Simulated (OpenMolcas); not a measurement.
Multiconfigurational calculation, with input and output: Ti³⁺

System: Ti³⁺, among 6 point charges of −2.2 e at 1.9 Å, tetragonal octahedron (D4h), axial distortion 1.16, whose field is part of the energies.
Method: state-averaged CASSCF, active space 1 electron in the shell 3d, basis ANO-RCC-VDZP, DKH2 scalar Hamiltonian, spin-orbit coupling by RASSI with atomic mean-field integrals (OpenMolcas).

The input:
```
&GATEWAY
Coord
1

Ti 0.0 0.0 0.0
Basis=ANO-RCC-VDZP
Group=XYZ
NoMove
AngMom=0.0 0.0 0.0
AMFI
XField
3 Angstrom 0
1.900000 0.000000 0.000000 -2.200000
0.000000 1.900000 0.000000 -2.200000
0.000000 0.000000 2.204000 -2.200000
&SEWARD
&RASSCF
FileOrb=start.orb
Symmetry=1
Spin=2
nActEl=1 0 0
Inactive=3 6
Ras2=5 0
CIRoot=5 5 1
SDav=5
CIMx=300
Iter=120 100
PrWF=0.3
OrbListing=Nothing
MaxOrb=0
>>> COPY $Project.JobIph JOB001
&RASSI
NrOfJobIphs=1 5
1 2 3 4 5
IphNames
JOB001
EJob
SpinOrbit
DIPRint=1.0
SOCoupling=1000.0
Subsets=2
Property=9
'ANGMOM' 1 'ANGMOM' 2 'ANGMOM' 3 'MLTPL  1' 1 'MLTPL  1' 2 'MLTPL  1' 3
'AMFI' 1 'AMFI' 2 'AMFI' 3
SOProperty=3
'ANGMOM' 1 'ANGMOM' 2 'ANGMOM' 3
```

The file start.orb holds starting orbitals from an earlier step. A driver script formed the levels outside the program, from RASSI's spin-orbit matrix and the active-space energies, averaged over the components of each term or state.

Command:
```bash
OMP_NUM_THREADS=1 MOLCAS_MEM=1689 MOLCAS_PROJECT=a pymolcas a.inp > a.log  # once for each step of the input, in one work folder
```

Log (extracts):
```
--- SEWARD ---
Basis set label: TI.ANO-RCC...5S4P2D1F.

      Electronic valence basis set:
      ------------------
      Associated Effective Charge  22.000000 au
      Associated Actual Charge     22.000000 au
      Nuclear Model: Point charge

      Shell  nPrim  nBasis  Cartesian Spherical Contaminant
         s      21       5        X
         p      15       4        X
         d      10       2                 X
         f       6       1                 X
                  Relativistic Douglas-Kroll-Hess integrals:
                    - DKH order of Hamiltonian: 2
                    - DKH order of Properties : 0
                  Atomic mean-field integrals
--- RASSCF ---
Wave function specifications:
      -----------------------------

      Number of closed shell electrons          18
      Number of electrons in active shells       1
      Max number of holes in RAS1 space          0
      Max nr of electrons in RAS3 space          0
      Number of inactive orbitals                9
      Number of active orbitals                  5
      Number of secondary orbitals              20
      Spin quantum number                      0.5
      State symmetry                             1
Orbital specifications:
      -----------------------

      Symmetry species                           1   2
                                                ag  au
      Frozen orbitals                            0   0
      Inactive orbitals                          3   6
      Active orbitals                            5   0
      RAS1 orbitals                              0   0
      RAS2 orbitals                              5   0
      RAS3 orbitals                              0   0
      Secondary orbitals                         7  13
      Deleted orbitals                           0   0
      Number of basis functions                 15  19
      Number of CSFs                             5
      Number of root(s) required                 5
      Iter CI   SX   CI       RASSCF       Energy    max ROT     max BLB   max BLB  Level Ln srch  Step   QN
          iter iter root      energy       change     param      element    value   shift minimum  type update
 Nr of preliminary CI iterations:   1
        1   1    7    0  -861.53422124    0.00E+00   2.03E-01*   5  11 2 -2.47E-01*  0.50   0.00    SX    NO
        2   1    7    0  -861.60549098   -7.13E-02*  4.84E-02    6  12 2  4.34E-02*  0.59   0.00    SX    NO
        3   1    7    0  -861.60808132   -2.59E-03*  1.69E-02    6  12 2  1.18E-02*  0.60   0.00    SX    NO
        4   1    6    0  -861.60840632   -3.25E-04* -9.34E-03    6  12 2  4.27E-03*  0.60   0.00    SX    NO
        5   1    6    0  -861.60845578   -4.95E-05* -6.55E-03    6  12 2  1.48E-03*  0.60   1.71    LS   YES
        6   1    6    0  -861.60846618   -1.04E-05*  4.07E-03    6  12 2 -4.79E-04*  0.60   1.02    QN   YES
        7   1    6    0  -861.60846854   -2.36E-06*  6.02E-03    6  12 2 -3.00E-04*  0.60   2.50    LS   YES
        8   1    6    0  -861.60847005   -1.51E-06* -2.08E-03    6   9 2  2.34E-04*  0.60   1.13    QN   YES
        9   1    6    0  -861.60847054   -4.90E-07* -2.24E-03    6   9 2  1.54E-04*  0.60   2.08    LS   YES
       10   1    6    0  -861.60847072   -1.82E-07*  3.39E-04    4   7 2  9.20E-05   0.60   1.01    QN   YES
       11   1    5    0  -861.60847077   -5.44E-08*  1.85E-04    3  10 1  2.51E-05   0.60   1.29    QN   YES
       12   1    5    0  -861.60847078   -6.67E-09  -9.11E-05    6   9 2 -1.04E-05   0.60   1.27    QN   YES
      Convergence after 12 iterations
       13   1    5    0  -861.60847078   -9.06E-10  -9.11E-05    5   8 2 -5.18E-06   0.60   1.27    QN   YES
      Natural orbitals and occupation numbers for root  1
      sym 1:  -0.000000   1.000000  -0.000000   0.000000   0.000000
      Natural orbitals and occupation numbers for root  2
      sym 1:   0.000000   0.000000  -0.000000   1.000000   0.000000
      Natural orbitals and occupation numbers for root  3
      sym 1:   1.000000   0.000000  -0.000000   0.000000   0.000000
::    RASSCF root number  1 Total energy:   -861.63082472
::    RASSCF root number  2 Total energy:   -861.63082472
::    RASSCF root number  3 Total energy:   -861.61064082
::    RASSCF root number  4 Total energy:   -861.60534786
::    RASSCF root number  5 Total energy:   -861.56471578
--- RASSI ---
SPIN-FREE ENERGIES:
  (Shifted by EMIN (a.u.) =       -861.6308247246)

 SF State       Relative EMIN(au)   Rel lowest level(eV)    D:o, cm**(-1)      L_eff

     1             0.0000000000        0.0000000000              0.0000         2.0
     2             0.0000000000        0.0000000000              0.0000         2.0
     3             0.0201839051        0.5492320386           4429.8551         2.0
     4             0.0254768661        0.6932608427           5591.5258         2.0
     5             0.0661089424        1.7989159657          14509.2358         2.0
     Dipole printing threshold changed to   1.00000000E+00
Eigenvalues of complex Hamiltonian:
   -----------------------------------
  (Shifted by EMIN (a.u.) =       -861.6308247246)

 SO State       Relative EMIN(au)   Rel lowest level(eV)    D:o, cm**(-1)     J-value

     1            -0.0003415625        0.0000000000              0.0000         1.9
     2            -0.0003415625        0.0000000000              0.0000         1.9
     3             0.0003019699        0.0175114066            141.2390         1.9
     4             0.0003019699        0.0175114066            141.2390         1.9
     5             0.0201841042        0.5585318446           4504.8631         1.2
     6             0.0201841042        0.5585318446           4504.8631         1.2
     7             0.0255023770        0.7032494198           5672.0891         2.1
     8             0.0255023770        0.7032494198           5672.0891         2.1
     9             0.0661228249        1.8085881165          14587.2469         1.2
    10             0.0661228249        1.8085881165          14587.2469         1.2
Weights of the five most important spin-orbit-free states for each spin-orbit state.

 SO State  Total energy (au)           Spin-free states, spin, and weights
 -------------------------------------------------------------------------------------------------------
    1        -0.000342       2 0.5  0.4995    1 0.5  0.4995    4 0.5  0.0010    5 0.5  0.0000    3 0.5  0.0000
    2        -0.000342       2 0.5  0.4995    1 0.5  0.4995    4 0.5  0.0010    5 0.5  0.0000    3 0.5  0.0000
    3         0.000302       2 0.5  0.4997    1 0.5  0.4997    3 0.5  0.0005    5 0.5  0.0001    4 0.5  0.0000
    4         0.000302       2 0.5  0.4997    1 0.5  0.4997    3 0.5  0.0005    5 0.5  0.0001    4 0.5  0.0000
    5         0.020184       3 0.5  0.9992    2 0.5  0.0003    1 0.5  0.0003    5 0.5  0.0002    4 0.5  0.0000
    6         0.020184       3 0.5  0.9992    2 0.5  0.0003    1 0.5  0.0003    5 0.5  0.0002    4 0.5  0.0000
    7         0.025502       4 0.5  0.9990    2 0.5  0.0005    1 0.5  0.0005    5 0.5  0.0000    3 0.5  0.0000
    8         0.025502       4 0.5  0.9990    2 0.5  0.0005    1 0.5  0.0005    5 0.5  0.0000    3 0.5  0.0000
    9         0.066123       5 0.5  0.9997    3 0.5  0.0002    2 0.5  0.0000    1 0.5  0.0000    4 0.5  0.0000
   10         0.066123       5 0.5  0.9997    3 0.5  0.0002    2 0.5  0.0000    1 0.5  0.0000    4 0.5  0.0000
 -------------------------------------------------------------------------------------------------------
```

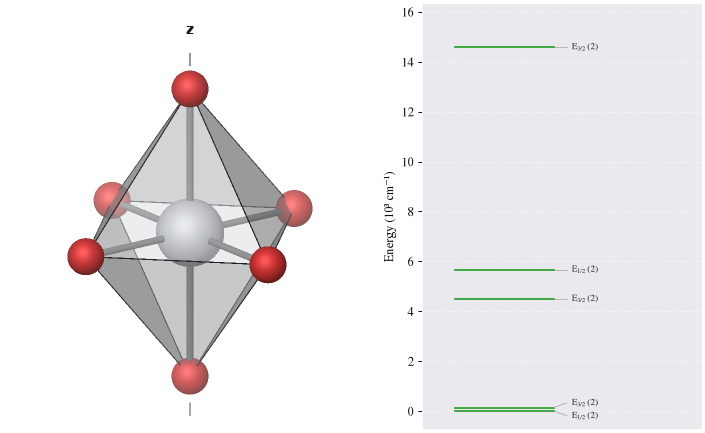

**Figure 1.** Ti³⁺ (3d) among 6 point charges of −2.2 e at 1.9 Å, arranged as: tetragonal octahedron (D4h), axial distortion 1.16, with its levels. Labels give the representation in O, Td, D4 or D3 as the site allows (double group for half-integer spin) where it could be assigned and, in brackets, the degeneracy; spin-free states, where drawn, share the zero of the spin-orbit levels. The ground level is E₁/₂, a Kramers doublet, 100 % from states of spin multiplicity 2. Its principal g values are all close to zero. The next level lies at 141 cm⁻¹ (E₃/₂).

Key numbers:

- outcome: converged
- energy of the lowest spin-free term: −861.63082 hartree
- energy of the lowest spin-orbit level: −861.63117 hartree
- largest spread among components of a term: 0.0 cm⁻¹
- hardware: 1 CPU thread, shared host
- wall time: 0.98 s

Remarks:

Limits: point charges lack covalency, field too small at true ligand charges.
